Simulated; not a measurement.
# Geometry relaxation, with input and output: PtSe$_{2}$ (part 1 of 2)

- system: PtSe$_{2}$ (P-3m1, 3 atoms in the cell)
- method: DFT LDA, scalar-relativistic, plane waves, PAW, no spin polarisation

The structure derives from an entry of the Crystallography Open Database. It belongs to a series of runs on one base structure; here: relaxed at 40 GPa. Figures and captions count atoms from 1; the log counts them from 0 in places.

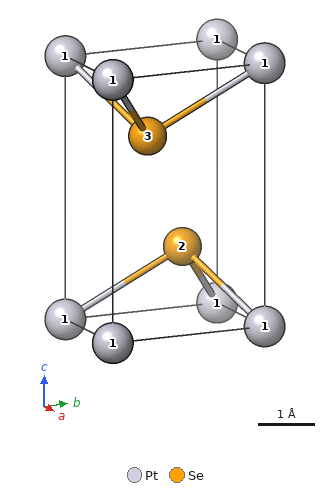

The input geometry (ball-and-stick view of the cell of the calculation, seen slightly off an axis; atoms are numbered from 1 in the order of the input). Near neighbours in the crystal (not all of them lie inside the picture): Pt has 6 Se at 2.50 Å; Se has 3 Pt at 2.50 Å.

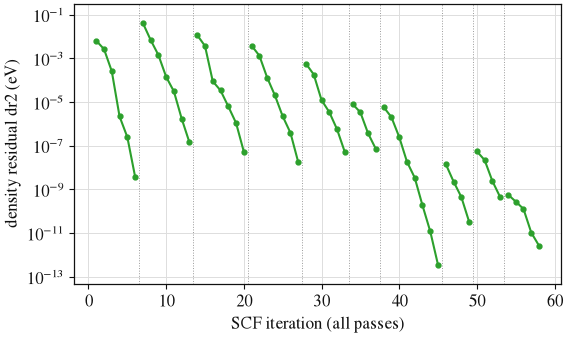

Convergence of the self-consistent field: density residual dr2 against the SCF iteration. The dotted lines part the SCF passes of the relaxation: geometry steps, rejected trials and re-solves on a re-selected basis. The 10 passes take 4 to 8 iterations each, 58 in all.

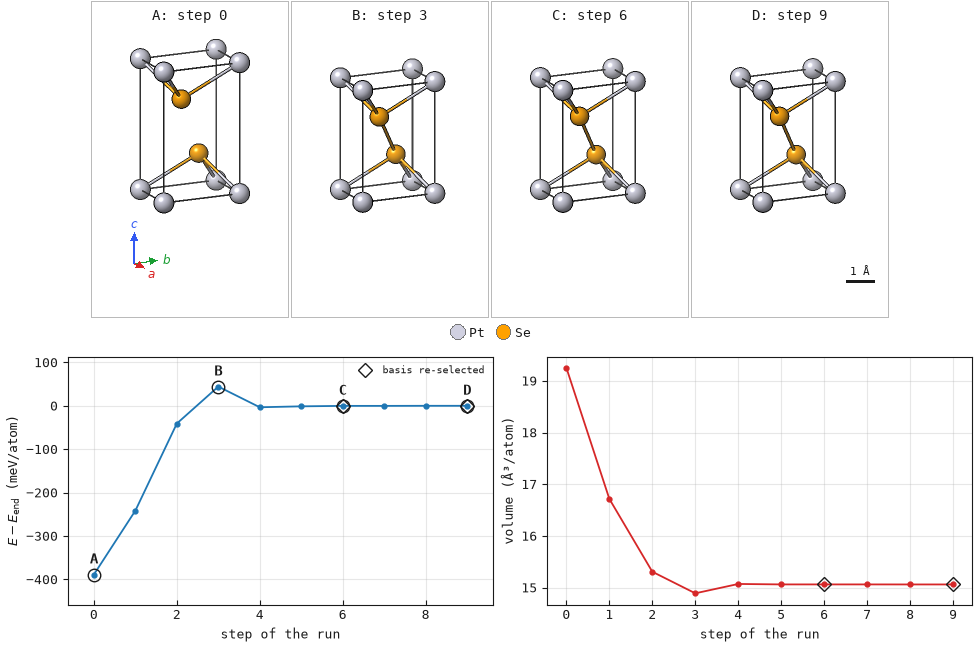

Frames of the relaxation (ball-and-stick view of the cell of the calculation, seen slightly off an axis) above the curves, on which the letters mark them (the first geometry is step 0 here and step 1 in the log).

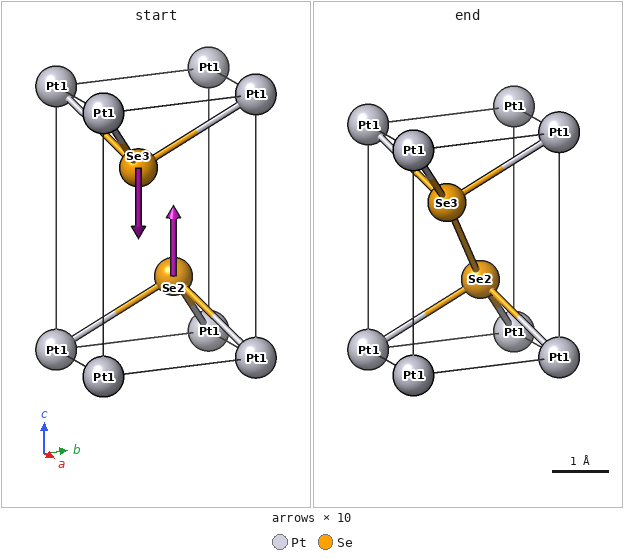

Before (left) and after (right) the relaxation, at one scale (ball-and-stick view of the cell of the calculation, seen slightly off an axis). The pink arrows give the displacements (without the part carried along by the change of the cell), magnified 10 times. The largest moves relative to the cell, 0.13 Å, are those of Se2 and Se3. Pt stays in place. Cell: a = b 3.741 → 3.579 Å (−4.3 %), c 4.764 → 4.073 Å (−14.5 %). Volume −21.8 %. Among the contacts that change: Se2–Se3 3.113 → 2.648 Å, Pt1–Se2 2.501 → 2.394 Å. The space group stays P-3m1 (No. 164). After 7 geometry steps the energy has risen by 389 meV per atom. With the target pressure of 40 GPa, the enthalpy E + pV changes by −657 meV per atom. Largest force component: 0.00012 eV/Å at the start, under 0.0001 eV/Å at the end. Pressure: 0.00 GPa at the start and 40.00 GPa at the end. 1 further SCF at an unchanged geometry re-selected the plane-wave basis for the new cell. The energy change given includes the shifts at the re-selections in mid-walk, which come without any move. A last SCF at the same geometry on a re-selected plane-wave basis shifts the energy by next to nothing (0.0 meV per atom). (Atoms are counted from 1 in the order of the input.)

The input that produced these results follows, with the program's output.

## The input
```yaml
crystal:
  lattice:
    - [3.7414042294, 0.0, 0.0]
    - [-1.8707021147, 3.2401511085, 0.0]
    - [0.0, 0.0, 4.7642008436]
  atoms:
    - { symbol: Pt, position: [0.0, 0.0, 0.0] }
    - { symbol: Se, position: [0.3333333333, 0.6666666667, 0.2647678363] }
    - { symbol: Se, position: [0.6666666667, 0.3333333333, 0.7352321637] }
basis:
  ecutwfc: 420
kpoints:
  mp_grid: { grid: [12, 12, 8] }
hamiltonian:
  xc: lda
scf:
  occupations: { method: fermi_dirac, width: 0.15 }
output:
  forces: true
  stress: true
  eigenvalues: true
relax:
  adjacent_minimum: "off"
  f_tol: 0.001
  max_steps: 60
  cell: { stress_tol: 0.02, p_target: 40.0 }
```

Launched with:
```bash
dft run input.yaml --threads 1 --pin off --max-ram 3072MiB --backend cpu --events-out ev --progress --plain --runs-dir out
```

## The program's output
```
band count auto-derived: 31 (N_el = 50.0; filled up to band 25; 30 by the electrons, moments and atoms)
Engine: dft, x86_64-unknown-linux-gnu
Pseudopotentials: kind: paw
Pseudopotential: Pt, paw, valence charge 18, recommended cutoff 420 eV (normal), Pt.paw
Pseudopotential: Se, paw, valence charge 16, recommended cutoff 420 eV (normal), Se.paw
Functional definition: SPW92
  exchange = slater_x
  correlation = pw_c
Crystal: 3 atoms, lattice volume = 57.755 Å³
Basis set: ecut = 420 eV, 1119 PW (Γ)
Bands: 31, of which v1, the nominal top of the filled ones, is band 25 counted from 1 (24 counted from 0)
Symmetry: 12 space group operations
Space group: P-3m1 (ITA 164), of the structure as read, at distance tolerance 3.9e-5 Å
k-points: 131 of 1152
Non-local potential: Pt, projectors of the file, l = 0: 3, l = 1: 2, l = 2: 2, l = 3: 1
Non-local potential: Se, projectors of the file, l = 0: 2, l = 1: 2, l = 2: 3, l = 3: 1
PAW form: soft (Blöchl's): semilocal exchange-correlation on the pseudo side does not see the compensation charge
PAW frozen core: Pt, regenerated for the run's functional, and the local potential with it (the file was generated under x = pbe(κ = 0.804, μ = 0.2195149727645171), c = pbe(β = 0.06672455060314922))
PAW frozen core: Se, regenerated for the run's functional, and the local potential with it (the file was generated under x = pbe(κ = 0.804, μ = 0.2195149727645171), c = pbe(β = 0.06672455060314922))
PAW one-centre angular grid: Pt, 590 points (default); XC on 64 Gauss nodes
PAW one-centre angular grid: Se, 590 points (default); XC on 64 Gauss nodes
Initial density: superposition of atomic densities (neutral atoms: chi_scale 0, normalization atom), corrected by the library's trained network
Initial wavefunctions: pseudopotential atomic-orbital guess
Functional: x = slater, c = lda
SCF iter   1: F=—  HF=-23012.807120 eV  |F-HF|=—  |Δ(HF+E_count)|=         —  Δρ=4.95e-3  dr2=6.44e-3  ethr=1.77e-3  ⟨swp⟩=5.2  Hψ=15515  notcnv=0
preconditioner: auto → LDOS  [metal: Δε(μ)=0.061 eV  Ē_g=10.931 eV  σ=0.150 eV  W_gap=0.10  n_scr=22 (ndim 8)  ℏωp=22.9 eV  f_vac=0.020  D(μ)=0.76/eV (n_scr^D=2)  β→1.0]
SCF iter   2: F=—  HF=-23012.807500 eV  |F-HF|=—  |Δ(HF+E_count)|=   3.80e-4  Δρ=1.77e-3  dr2=2.66e-3  ethr=1.29e-5  ⟨swp⟩=2.0  Hψ=7870  notcnv=0
SCF iter   3: F=—  HF=-23012.806471 eV  |F-HF|=—  |Δ(HF+E_count)|=   1.03e-3  Δρ=5.12e-4  dr2=2.58e-4  ethr=5.33e-6  ⟨swp⟩=2.0  Hψ=6828  notcnv=0
SCF iter   4: F=—  HF=-23012.806375 eV  |F-HF|=—  |Δ(HF+E_count)|=   9.67e-5  Δρ=8.34e-5  dr2=2.20e-6  ethr=5.15e-7  ⟨swp⟩=2.3  Hψ=6221  notcnv=0
SCF iter   5: F=—  HF=-23012.806377 eV  |F-HF|=—  |Δ(HF+E_count)|=   2.12e-6  Δρ=2.10e-5  dr2=2.49e-7  ethr=4.40e-9  ⟨swp⟩=2.0  Hψ=7012  notcnv=0
SCF iter   6: F=-23012.806377 eV  HF=-23012.806377 eV  |F-HF|=1.86e-10  |Δ(HF+E_count)|=   7.79e-8  Δρ=3.46e-6  dr2=3.87e-9  ethr=2.00e-10  ⟨swp⟩=5.1  Hψ=17446  notcnv=0
SCF 1 converged in 6 iterations: F = -23012.806377 eV  dr2 = 3.87e-9
  greatest PAW one-centre occupation: 1.000 electrons in one spin orbital (limit 2), on the Se atom at site 2 (counted from 0), in its partial waves of l = 2
relax step   1: F+E_penalty+E_count = -23012.80637670 eV  Δ(F+E_penalty+E_count) = +0.000e0 eV  max|allowed force component| = 1.164e-4 eV/Å  Δτ_max = 0.0000 Å  P = -0.004 GPa  Ω = 57.755 Å³  (6 SCF iters, dr2 threshold 1.00e-7 eV, accepted)
Crystal: 3 atoms, lattice volume = 50.148 Å³
Basis set: ecut = 420 eV, 969 PW (Γ)
Initial density: handed on by an earlier stage of this run
Initial wavefunctions: those handed on with the density
iter 1 solved again at ethr=8.21e-5 eV; its pass at ethr=3.10e-3 eV (dr2=4.10e-2 eV) is discarded
SCF iter   1: F=—  HF=-23012.374361 eV  |F-HF|=—  |Δ(HF+E_count)|=         —  Δρ=1.01e-2  dr2=4.18e-2  ethr=8.21e-5  ⟨swp⟩=1.2  Hψ=19658  notcnv=0
preconditioner: auto → Kerker (q_TF=auto, 2.727 Å⁻¹)  [metal: Δε(μ)=0.017 eV  Ē_g=11.862 eV  σ=0.150 eV  W_gap=0.03  n_scr=20 (ndim 8)  ℏωp=24.6 eV  f_vac=0.002  D(μ)=0.67/eV (n_scr^D=2)]
SCF iter   2: F=—  HF=-23012.366081 eV  |F-HF|=—  |Δ(HF+E_count)|=   8.28e-3  Δρ=5.03e-3  dr2=7.01e-3  ethr=8.21e-5  ⟨swp⟩=2.2  Hψ=5313  notcnv=0
SCF iter   3: F=—  HF=-23012.365016 eV  |F-HF|=—  |Δ(HF+E_count)|=   1.06e-3  Δρ=1.87e-3  dr2=1.43e-3  ethr=1.40e-5  ⟨swp⟩=1.9  Hψ=6606  notcnv=0
SCF iter   4: F=—  HF=-23012.364768 eV  |F-HF|=—  |Δ(HF+E_count)|=   2.49e-4  Δρ=4.77e-4  dr2=1.43e-4  ethr=2.85e-6  ⟨swp⟩=2.6  Hψ=6663  notcnv=0
SCF iter   5: F=—  HF=-23012.364754 eV  |F-HF|=—  |Δ(HF+E_count)|=   1.38e-5  Δρ=2.16e-4  dr2=3.06e-5  ethr=2.86e-7  ⟨swp⟩=2.0  Hψ=5371  notcnv=0
SCF iter   6: F=—  HF=-23012.364749 eV  |F-HF|=—  |Δ(HF+E_count)|=   5.19e-6  Δρ=4.63e-5  dr2=1.73e-6  ethr=6.13e-8  ⟨swp⟩=2.1  Hψ=5741  notcnv=0
SCF iter   7: F=-23012.364749 eV  HF=-23012.364749 eV  |F-HF|=7.78e-8  |Δ(HF+E_count)|=   1.30e-7  Δρ=1.14e-5  dr2=1.41e-7  ethr=6.00e-10  ⟨swp⟩=5.4  Hψ=18073  notcnv=0
SCF 2 converged in 7 iterations: F = -23012.364749 eV  dr2 = 1.41e-7
relax step   2: F+E_penalty+E_count = -23012.36474867 eV  Δ(F+E_penalty+E_count) = +4.416e-1 eV  max|allowed force component| = 1.152e0 eV/Å  Δτ_max = 0.0434 Å  P = +23.660 GPa  Ω = 50.148 Å³  energy of the carried Pulay correction = +2.054e-3 eV  (7 SCF iters, dr2 threshold 3.00e-7 eV, accepted)
Crystal: 3 atoms, lattice volume = 45.922 Å³
Basis set: ecut = 420 eV, 921 PW (Γ)
iter 1 solved again at ethr=2.50e-5 eV; its pass at ethr=3.10e-3 eV (dr2=1.25e-2 eV) is discarded
SCF iter   1: F=—  HF=-23011.765408 eV  |F-HF|=—  |Δ(HF+E_count)|=         —  Δρ=7.58e-3  dr2=1.17e-2  ethr=2.50e-5  ⟨swp⟩=2.1  Hψ=23020  notcnv=0
preconditioner: auto → Kerker (q_TF=auto, 2.767 Å⁻¹)  [metal: Δε(μ)=0.073 eV  Ē_g=12.328 eV  σ=0.150 eV  W_gap=0.12  n_scr=20 (ndim 8)  ℏωp=25.7 eV  f_vac=0.000  D(μ)=0.62/eV (n_scr^D=2)]
SCF iter   2: F=—  HF=-23011.763311 eV  |F-HF|=—  |Δ(HF+E_count)|=   2.10e-3  Δρ=4.19e-3  dr2=3.69e-3  ethr=2.34e-5  ⟨swp⟩=1.0  Hψ=4061  notcnv=0
SCF iter   3: F=—  HF=-23011.762739 eV  |F-HF|=—  |Δ(HF+E_count)|=   5.72e-4  Δρ=5.00e-4  dr2=8.97e-5  ethr=7.39e-6  ⟨swp⟩=2.1  Hψ=6823  notcnv=0
SCF iter   4: F=—  HF=-23011.762715 eV  |F-HF|=—  |Δ(HF+E_count)|=   2.46e-5  Δρ=2.82e-4  dr2=3.41e-5  ethr=1.79e-7  ⟨swp⟩=2.0  Hψ=6844  notcnv=0
SCF iter   5: F=—  HF=-23011.762713 eV  |F-HF|=—  |Δ(HF+E_count)|=   1.41e-6  Δρ=1.11e-4  dr2=6.30e-6  ethr=6.81e-8  ⟨swp⟩=2.2  Hψ=6858  notcnv=0
SCF iter   6: F=—  HF=-23011.762712 eV  |F-HF|=—  |Δ(HF+E_count)|=   7.98e-7  Δρ=3.20e-5  dr2=1.10e-6  ethr=1.26e-8  ⟨swp⟩=2.3  Hψ=6768  notcnv=0
SCF iter   7: F=-23011.762712 eV  HF=-23011.762712 eV  |F-HF|=3.54e-8  |Δ(HF+E_count)|=   2.17e-7  Δρ=8.56e-6  dr2=5.32e-8  ethr=6.00e-10  ⟨swp⟩=5.0  Hψ=17480  notcnv=0
SCF 3 converged in 7 iterations: F = -23011.762712 eV  dr2 = 5.32e-8
relax step   3: F+E_penalty+E_count = -23011.76271224 eV  Δ(F+E_penalty+E_count) = +6.020e-1 eV  max|allowed force component| = 5.442e-1 eV/Å  Δτ_max = 0.0908 Å  P = +39.063 GPa  Ω = 45.922 Å³  energy of the carried Pulay correction = +3.319e-3 eV  (7 SCF iters, dr2 threshold 3.00e-7 eV, accepted)
Crystal: 3 atoms, lattice volume = 44.671 Å³
Basis set: ecut = 420 eV, 859 PW (Γ)
iter 1 solved again at ethr=6.96e-6 eV; its pass at ethr=3.10e-3 eV (dr2=3.48e-3 eV) is discarded
SCF iter   1: F=—  HF=-23011.507850 eV  |F-HF|=—  |Δ(HF+E_count)|=         —  Δρ=4.84e-3  dr2=3.84e-3  ethr=6.96e-6  ⟨swp⟩=2.1  Hψ=23703  notcnv=0
preconditioner: auto → Kerker (q_TF=auto, 2.780 Å⁻¹)  [metal: Δε(μ)=0.144 eV  Ē_g=12.427 eV  σ=0.150 eV  W_gap=0.22  n_scr=20 (ndim 8)  ℏωp=26.1 eV  f_vac=0.000  D(μ)=0.46/eV (n_scr^D=0)]
SCF iter   2: F=—  HF=-23011.507496 eV  |F-HF|=—  |Δ(HF+E_count)|=   3.54e-4  Δρ=2.64e-3  dr2=1.33e-3  ethr=6.96e-6  ⟨swp⟩=1.0  Hψ=4061  notcnv=0
SCF iter   3: F=—  HF=-23011.507305 eV  |F-HF|=—  |Δ(HF+E_count)|=   1.90e-4  Δρ=4.17e-4  dr2=1.33e-4  ethr=2.66e-6  ⟨swp⟩=2.5  Hψ=6308  notcnv=0
SCF iter   4: F=—  HF=-23011.507274 eV  |F-HF|=—  |Δ(HF+E_count)|=   3.16e-5  Δρ=1.53e-4  dr2=2.02e-5  ethr=2.67e-7  ⟨swp⟩=2.7  Hψ=6626  notcnv=0
SCF iter   5: F=—  HF=-23011.507268 eV  |F-HF|=—  |Δ(HF+E_count)|=   5.30e-6  Δρ=5.61e-5  dr2=2.25e-6  ethr=4.04e-8  ⟨swp⟩=2.0  Hψ=6801  notcnv=0
SCF iter   6: F=—  HF=-23011.507266 eV  |F-HF|=—  |Δ(HF+E_count)|=   2.07e-6  Δρ=3.20e-5  dr2=3.92e-7  ethr=4.50e-9  ⟨swp⟩=2.0  Hψ=6822  notcnv=0
SCF iter   7: F=-23011.507266 eV  HF=-23011.507266 eV  |F-HF|=4.56e-9  |Δ(HF+E_count)|=   5.72e-8  Δρ=6.57e-6  dr2=1.79e-8  ethr=6.00e-10  ⟨swp⟩=5.2  Hψ=17676  notcnv=0
SCF 4 converged in 7 iterations: F = -23011.507266 eV  dr2 = 1.79e-8
relax step   4: F+E_penalty+E_count = -23011.50726627 eV  Δ(F+E_penalty+E_count) = +2.554e-1 eV  max|allowed force component| = 2.394e-1 eV/Å  Δτ_max = 0.0349 Å  P = +42.844 GPa  Ω = 44.671 Å³  energy of the carried Pulay correction = +3.700e-3 eV  (7 SCF iters, dr2 threshold 3.00e-7 eV, accepted)
Crystal: 3 atoms, lattice volume = 45.213 Å³
iter 1 solved again at ethr=1.37e-6 eV; its pass at ethr=3.10e-3 eV (dr2=6.87e-4 eV) is discarded
SCF iter   1: F=—  HF=-23011.650485 eV  |F-HF|=—  |Δ(HF+E_count)|=         —  Δρ=1.34e-3  dr2=5.73e-4  ethr=1.37e-6  ⟨swp⟩=2.1  Hψ=19511  notcnv=0
preconditioner: auto → Kerker (q_TF=auto, 2.774 Å⁻¹)  [metal: Δε(μ)=0.041 eV  Ē_g=12.358 eV  σ=0.150 eV  W_gap=0.07  n_scr=20 (ndim 8)  ℏωp=25.9 eV  f_vac=0.000  D(μ)=0.48/eV (n_scr^D=0)]
SCF iter   2: F=—  HF=-23011.650388 eV  |F-HF|=—  |Δ(HF+E_count)|=   9.65e-5  Δρ=7.20e-4  dr2=1.83e-4  ethr=1.15e-6  ⟨swp⟩=1.0  Hψ=4063  notcnv=0
SCF iter   3: F=—  HF=-23011.650353 eV  |F-HF|=—  |Δ(HF+E_count)|=   3.53e-5  Δρ=1.32e-4  dr2=1.24e-5  ethr=3.66e-7  ⟨swp⟩=3.0  Hψ=7031  notcnv=0
SCF iter   4: F=—  HF=-23011.650350 eV  |F-HF|=—  |Δ(HF+E_count)|=   2.77e-6  Δρ=6.99e-5  dr2=3.47e-6  ethr=2.48e-8  ⟨swp⟩=2.0  Hψ=6772  notcnv=0
SCF iter   5: F=—  HF=-23011.650349 eV  |F-HF|=—  |Δ(HF+E_count)|=   8.57e-7  Δρ=3.14e-5  dr2=5.67e-7  ethr=6.93e-9  ⟨swp⟩=2.0  Hψ=6774  notcnv=0
SCF iter   6: F=-23011.650349 eV  HF=-23011.650349 eV  |F-HF|=2.15e-8  |Δ(HF+E_count)|=   1.80e-7  Δρ=9.11e-6  dr2=5.13e-8  ethr=6.00e-10  ⟨swp⟩=5.1  Hψ=17721  notcnv=0
SCF 5 converged in 6 iterations: F = -23011.650349 eV  dr2 = 5.13e-8
relax step   5: F+E_penalty+E_count = -23011.65034923 eV  Δ(F+E_penalty+E_count) = -1.431e-1 eV  max|allowed force component| = 1.182e-3 eV/Å  Δτ_max = 0.0165 Å  P = +39.883 GPa  Ω = 45.213 Å³  energy of the carried Pulay correction = +3.526e-3 eV  (6 SCF iters, dr2 threshold 3.00e-7 eV, accepted)
Crystal: 3 atoms, lattice volume = 45.187 Å³
iter 1 solved again at ethr=1.37e-8 eV; its pass at ethr=3.10e-3 eV (dr2=6.85e-6 eV) is discarded
SCF iter   1: F=—  HF=-23011.643882 eV  |F-HF|=—  |Δ(HF+E_count)|=         —  Δρ=1.73e-4  dr2=8.16e-6  ethr=1.37e-8  ⟨swp⟩=3.0  Hψ=21864  notcnv=0
preconditioner: auto → Kerker (q_TF=auto, 2.775 Å⁻¹)  [metal: Δε(μ)=0.053 eV  Ē_g=12.366 eV  σ=0.150 eV  W_gap=0.09  n_scr=20 (ndim 8)  ℏωp=25.9 eV  f_vac=0.000  D(μ)=0.48/eV (n_scr^D=0)]
SCF iter   2: F=—  HF=-23011.643881 eV  |F-HF|=—  |Δ(HF+E_count)|=   1.00e-6  Δρ=9.69e-5  dr2=3.39e-6  ethr=1.37e-8  ⟨swp⟩=1.0  Hψ=4061  notcnv=0
SCF iter   3: F=—  HF=-23011.643880 eV  |F-HF|=—  |Δ(HF+E_count)|=   8.12e-7  Δρ=1.88e-5  dr2=3.65e-7  ethr=6.77e-9  ⟨swp⟩=2.1  Hψ=5241  notcnv=0
SCF iter   4: F=-23011.643880 eV  HF=-23011.643880 eV  |F-HF|=4.75e-8  |Δ(HF+E_count)|=   9.43e-8  Δρ=1.09e-5  dr2=7.05e-8  ethr=2.87e-10  ⟨swp⟩=5.0  Hψ=16929  notcnv=0
SCF 6 converged in 4 iterations: F = -23011.643880 eV  dr2 = 7.05e-8
```

The LDA cell relaxation behind this (3 atoms in its input) took 91 s on one thread of Intel Xeon at 2.7 GHz, with a peak memory of 0.49 GiB. The host was shared, so the time is rough. The program was a development build.
